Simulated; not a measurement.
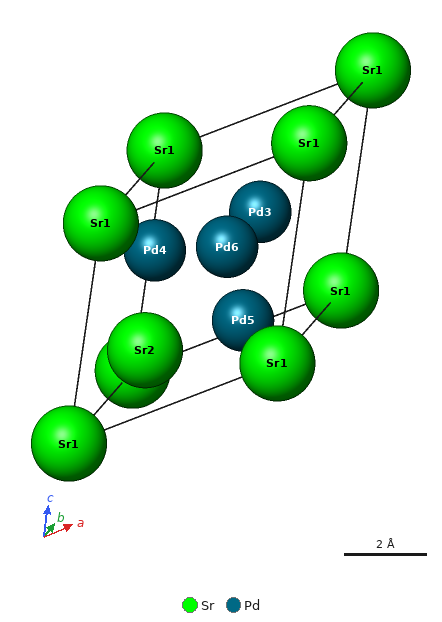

*The structure as given in the input (spheres-only view of the cell of the calculation, seen slightly off an axis; atoms are numbered from 1 in the order of the input).*

# Single-point calculation, with input and output: SrPd$_{2}$

- system: SrPd$_{2}$ (P1, 6 atoms in the cell)
- method: DFT PBE, scalar-relativistic, plane waves, PAW, no spin polarisation

The structure derives from an entry of the Crystallography Open Database. Figures and captions count atoms from 1; the log counts them from 0 in places.

Input file
```yaml
crystal:
  lattice:
    - [0.0, 3.913, 3.913]
    - [3.913, 0.0, 3.913]
    - [3.913, 3.913, 0.0]
  atoms:
    - { symbol: Sr, position: [0.0, 0.0, 0.0] }
    - { symbol: Sr, position: [0.25, 0.25, 0.25] }
    - { symbol: Pd, position: [0.6321673784, 0.6269491714, 0.6146733236] }
    - { symbol: Pd, position: [0.125, 0.625, 0.625] }
    - { symbol: Pd, position: [0.625, 0.625, 0.125] }
    - { symbol: Pd, position: [0.625, 0.125, 0.625] }
basis:
  ecutwfc: 420
  fft_grid_basis: typed
kpoints:
  mp_grid: { grid: [8, 8, 8] }
hamiltonian:
  xc: pbe
  pseudopotentials: { kind: paw }
scf:
  occupations: { method: gaussian, width: 0.05 }
output:
  forces: true
  stress: true
  eigenvalues: true
  bader: true
  write_density: true
  volumetric_format: npy
```

Command:
```bash
dft run input.yaml --threads 2 --pin off --max-ram 4096MiB --backend cpu --events-out ev --progress --plain --runs-dir out
```

The program's output
```
Engine: dft, aarch64-unknown-linux-gnu
Pseudopotentials: kind: paw
Pseudopotential: Sr, paw, valence charge 10, recommended cutoff 420 eV (normal), Sr.paw
Pseudopotential: Pd, paw, valence charge 18, recommended cutoff 420 eV (normal), Pd.paw
Functional definition: PBE
  parameter kappa = 0.804
  parameter beta = 0.06672455060314922
  exchange = pbe_x(kappa = kappa, mu = beta*pi^2/3)
  correlation = pbe_c(beta = beta)
Crystal: 6 atoms, lattice volume = 119.828 Å³
Basis set: ecut = 420 eV, 2397 PW (Γ), exchange–correlation on 80×80×80 points (8 copies of the dense FFT grid, shifted against one another)
Bands: 56, of which v1, the nominal top of the filled ones, is band 46 counted from 1 (45 counted from 0)
Symmetry: 1 space group operations
Space group: P1 (ITA 1), of the structure as read, at distance tolerance 4.9e-5 Å
k-points: 260 of 512 (time reversal used)
Non-local potential: Sr, projectors of the file, l = 0: 3, l = 1: 2, l = 2: 2
Non-local potential: Pd, projectors of the file, l = 0: 2, l = 1: 2, l = 2: 2, l = 3: 1
PAW form: soft (Blöchl's): semilocal exchange-correlation on the pseudo side does not see the compensation charge
PAW one-centre angular grid: Sr, 110 points (default); XC on 64 Gauss nodes
PAW one-centre angular grid: Pd, 590 points (default); XC on 64 Gauss nodes
Initial density: superposition of atomic densities (neutral atoms: chi_scale 0, normalization atom), corrected by the library's trained network
Initial wavefunctions: pseudopotential atomic-orbital guess
Functional: x = pbe(κ = 0.804, μ = 0.2195149727645171), c = pbe(β = 0.06672455060314922)
SCF iter   1: F=—  HF=-34983.601430 eV  |F-HF|=—  |Δ(HF+E_count)|=         —  Δρ=7.31e-3  dr2=5.23e-2  ethr=1.77e-3  ⟨swp⟩=7.6  Hψ=63899  notcnv=0  defer=275
preconditioner: auto → Kerker (q_TF=auto, 2.611 Å⁻¹)  [metal: Δε(μ)=0.000 eV  Ē_g=8.849 eV  σ=0.050 eV  W_gap=0.00  n_scr=26 (ndim 8)  ℏωp=25.4 eV  f_vac=0.000  D(μ)=3.87/eV (n_scr^D=26)]
SCF iter   2: F=—  HF=-34983.606889 eV  |F-HF|=—  |Δ(HF+E_count)|=   5.46e-3  Δρ=2.54e-3  dr2=1.57e-3  ethr=5.69e-5  ⟨swp⟩=2.0  Hψ=21014  notcnv=0  defer=560
SCF iter   3: F=—  HF=-34983.606975 eV  |F-HF|=—  |Δ(HF+E_count)|=   8.60e-5  Δρ=1.15e-3  dr2=4.26e-4  ethr=1.70e-6  ⟨swp⟩=2.6  Hψ=21466  notcnv=0  defer=560
SCF iter   4: F=—  HF=-34983.606971 eV  |F-HF|=—  |Δ(HF+E_count)|=   3.90e-6  Δρ=1.34e-4  dr2=2.74e-5  ethr=4.63e-7  ⟨swp⟩=2.5  Hψ=20851  notcnv=0  defer=560
SCF iter   5: F=—  HF=-34983.607002 eV  |F-HF|=—  |Δ(HF+E_count)|=   3.08e-5  Δρ=6.36e-5  dr2=1.00e-5  ethr=2.98e-8  ⟨swp⟩=1.1  Hψ=14344  notcnv=0  defer=560
SCF iter   6: F=—  HF=-34983.607002 eV  |F-HF|=—  |Δ(HF+E_count)|=   3.07e-7  Δρ=2.19e-5  dr2=1.82e-6  ethr=1.09e-8  ⟨swp⟩=1.0  Hψ=13914  notcnv=0  defer=560
SCF iter   7: F=—  HF=-34983.607001 eV  |F-HF|=—  |Δ(HF+E_count)|=   3.05e-7  Δρ=6.49e-6  dr2=1.56e-7  ethr=1.98e-9  ⟨swp⟩=1.8  Hψ=15297  notcnv=0  defer=560
SCF iter   8: F=-34983.607001 eV  HF=-34983.607001 eV  |F-HF|=2.07e-9  |Δ(HF+E_count)|=   2.74e-8  Δρ=1.38e-6  dr2=2.88e-9  ethr=1.09e-10  ⟨swp⟩=11.1  Hψ=59590  notcnv=0
SCF 1 converged in 8 iterations: F = -34983.607001 eV  dr2 = 2.88e-9
  greatest PAW one-centre occupation: 0.999 electrons in one spin orbital (limit 2), on the Pd atom at site 2 (counted from 0), in its partial waves of l = 0
```

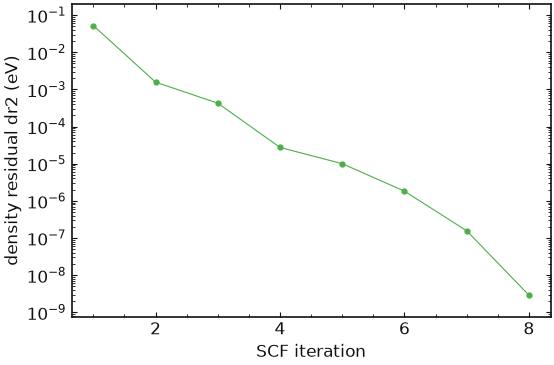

*Convergence of the self-consistent field: density residual dr2 against the SCF iteration.*

The residual falls at every step.

```
SCF converged after 8 iterations
Free energy (F): -34983.607001 eV
Harris-Foulkes:  -34983.607001 eV  (|F-HF|=2.07e-9)
Internal energy: -34983.601981 eV  (E = F + TS)
E sigma→0 (E₀):  -34983.604491 eV
Entropy (-TS):   -0.005020 eV (-0.837 meV/atom)
Fermi energy:    14.863794 eV
--- Per-component energies (eV) ---
  E_band       = -962.926635
  E_kinetic    = 2558.131212
  E_local      = -11076.509822  (includes V_loc(G=0)·N_el)
  E_nonlocal   = 1270.851928
  E_hartree    = 4432.112066
  E_xc         = -1025.884451
  E_vxc        = -1176.473717  (∫ρ·V_xc dr)
  E_paw        = -20391.903725  (= ΣΔE_a)
  E_vpaw       = -1403.149067  (= ΣTr[D̂ρ^β])
  E_aug_tail   = 0.000748  (compensation charges beyond the density's cutoff)
  E_ewald      = -10750.399937
  E_smearing   = -0.005020  (= −TS)
  E_closure    = -0.000000  (closes the sum)
  Σ components = -34983.607001   (vs F -34983.607001, Δ=0.00e0)
--- Forces (eV/Å), atoms counted from 1 ---
  atom   1  Sr    -0.03014132    -0.01096857     0.04231634
  atom   2  Sr    -0.03149306    -0.00820855     0.03833841
  atom   3  Pd     0.17353599     0.07606907    -0.15362669
  atom   4  Pd    -0.00380601     0.05642730     0.05959011
  atom   5  Pd    -0.11304835    -0.11178803     0.00377369
  atom   6  Pd     0.00494881    -0.00153260     0.00961271
  max |Σ_I F_I| component: 4.58e-6 eV/Å
--- Stress (GPa, compression-positive) ---
        3.561451       0.020680      -0.000445
        0.020680       3.570660       0.006406
       -0.000445       0.006406       3.546087
  P = ⅓ Tr σ = 3.5594 GPa (35.594 kbar)
--- Band table (eV; the first three rows and the last of 260) ---
  k-point 0: bands = ["-69.2222", "-69.1884", "-69.1882", "-69.1879", "-35.1601", "-35.0174", "-35.0170", "-35.0168", "-34.9749", "-34.9747", "-34.8624", "-34.8623", "-34.8623", "-34.8208", "-34.8206", "-34.8204", "-20.4253", "-20.2560", "-2.6973", "-2.6972", "-2.6970", "-2.2526", "-2.2524", "-2.2523", "8.8308", "10.1592", "10.5864", "10.5871", "10.5886", "11.2417", "11.2436", "11.5808", "11.5815", "11.5828", "13.2737", "13.2742", "13.2759", "13.3628", "13.3670", "13.3674", "13.3845", "13.3865", "14.8539", "14.8569", "14.8613", "15.3477", "15.3487", "15.9369", "15.9383", "15.9392", "16.5738", "17.9494", "17.9508", "17.9512", "21.8506", "21.8523"]
  k-point 1: bands = ["-69.2212", "-69.1894", "-69.1882", "-69.1879", "-35.1523", "-35.0149", "-35.0135", "-35.0134", "-34.9730", "-34.9727", "-34.8663", "-34.8662", "-34.8622", "-34.8313", "-34.8221", "-34.8219", "-20.4204", "-20.2608", "-2.7043", "-2.7042", "-2.6956", "-2.2587", "-2.2442", "-2.2442", "8.9702", "10.2560", "10.6296", "10.6470", "10.6491", "11.2787", "11.2809", "11.5285", "11.6015", "11.6039", "13.1689", "13.1729", "13.2367", "13.2661", "13.3242", "13.3284", "13.3591", "13.3626", "14.4609", "14.4722", "14.8587", "15.5351", "15.6454", "15.6497", "16.1246", "16.1947", "16.1962", "17.8889", "17.8906", "18.5049", "21.7001", "21.7019"]
  k-point 2: bands = ["-69.2186", "-69.1920", "-69.1882", "-69.1879", "-35.1324", "-35.0070", "-35.0057", "-35.0049", "-34.9658", "-34.9652", "-34.8789", "-34.8785", "-34.8623", "-34.8606", "-34.8251", "-34.8249", "-20.4071", "-20.2740", "-2.7203", "-2.7202", "-2.7001", "-2.2639", "-2.2256", "-2.2255", "9.3380", "10.5164", "10.7549", "10.7986", "10.8013", "11.3905", "11.3956", "11.4146", "11.6881", "11.6943", "12.8855", "12.8955", "12.9006", "13.1712", "13.1741", "13.2483", "13.3477", "13.3509", "13.9062", "13.9149", "14.3494", "14.8587", "16.0206", "16.1797", "16.1837", "16.5867", "16.5893", "17.7414", "17.7436", "19.0219", "21.4150", "21.4204"]
  k-point 259: bands = ["-69.2136", "-69.1973", "-69.1880", "-69.1878", "-35.1026", "-34.9983", "-34.9978", "-34.9527", "-34.9488", "-34.9307", "-34.9299", "-34.9190", "-34.9151", "-34.8623", "-34.8278", "-34.8277", "-20.3820", "-20.2989", "-2.7409", "-2.7408", "-2.7255", "-2.2484", "-2.2017", "-2.2015", "9.9062", "10.9243", "10.9862", "10.9872", "11.2900", "11.5955", "11.7444", "11.7488", "12.1773", "12.2021", "12.2661", "12.2990", "12.3307", "12.3483", "12.4467", "12.4510", "13.2274", "13.3253", "13.3265", "13.5616", "13.5645", "14.8611", "16.4664", "16.8250", "16.8259", "16.9577", "16.9579", "17.5961", "17.5991", "18.4342", "21.1692", "21.1698"]
--- Bader charges: 6 sites ---
  site symbol  charge [e]  shift [e]
     0     Sr      1.2672     0.0000
     1     Sr      1.2670     0.0000
     2     Pd     -0.6334     0.0000
     3     Pd     -0.6336     0.0000
     4     Pd     -0.6335     0.0000
     5     Pd     -0.6337     0.0000
  estimated error of the sums over rays = 2.1e-4 e
```

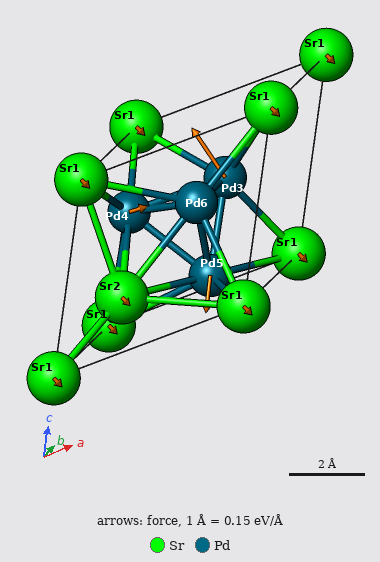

*Forces on the atoms as orange arrows (ball-and-stick view of the cell of the calculation, seen slightly off an axis; atoms are numbered from 1 in the order of the input); the smallest are left out.*

The largest act on Pd3 (0.24 eV/Å); Pd5 (0.16 eV/Å); Pd4 (0.08 eV/Å). The geometry is not a stationary point of this energy.

Results in brief

| quantity | value |
| --- | --- |
| outcome | converged |
| space group (tolerance 0.01 Å) | P1 (1) |
| electrons treated | 92 |
| free energy | −34983.6070 eV |
| Fermi energy | 14.864 eV |
| gap on the k-point mesh | none (metallic) |
| pressure | 3.56 GPa |
| largest force (length of the vector) | 0.244 eV/Å |
| hardware | 2 threads of Arm Neoverse N1, 98 GiB of memory available, shared host |
| wall time | 2.7 min (CPU time 5.3 min) |
| peak memory | 1.2 GiB |
